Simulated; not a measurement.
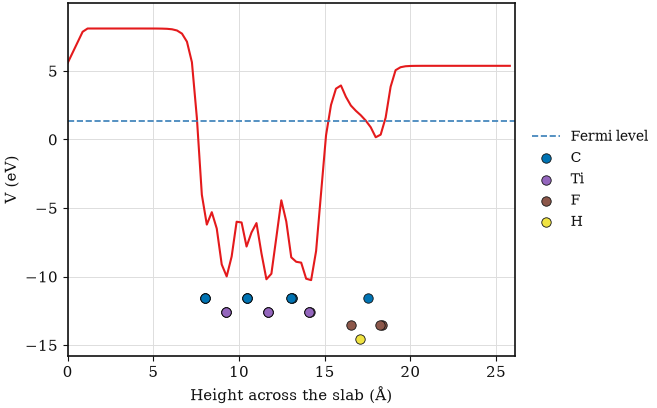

Plane-averaged electrostatic potential energy of an electron across the slab; circles at the bottom mark the heights of the atoms (positions after relaxation). System: a (111) slab cut from TiC (Fm-3m), of composition Ti12HC13F3 (not the bulk's), ended by Ti above and C below, 29 atoms in the cell. Computed with an electronic-structure code: DFT PBE+D3(BJ), scalar-relativistic, plane waves, PAW, no spin polarisation, 4×4×1 k mesh.

The work function is 4.02 eV at the right face and 6.74 eV at the left. The vacuum level is 2.72 eV higher at the left than at the right, so the slab carries a dipole along its normal; the ramp in the vacuum, at or near the edge of the plot, is the dipole correction that keeps each side flat. The outermost atoms are 10.3 Å apart, which leaves 15.8 Å of vacuum in a cell 26.1 Å high.

Cost: the PBE+D3(BJ) relaxation behind this (29 atoms in its input) took 9.4 min of wall time on 4 threads of AMD EPYC 9R45 (Zen 5), with a peak memory of 3 GiB. The host was shared, and the program was a development build.
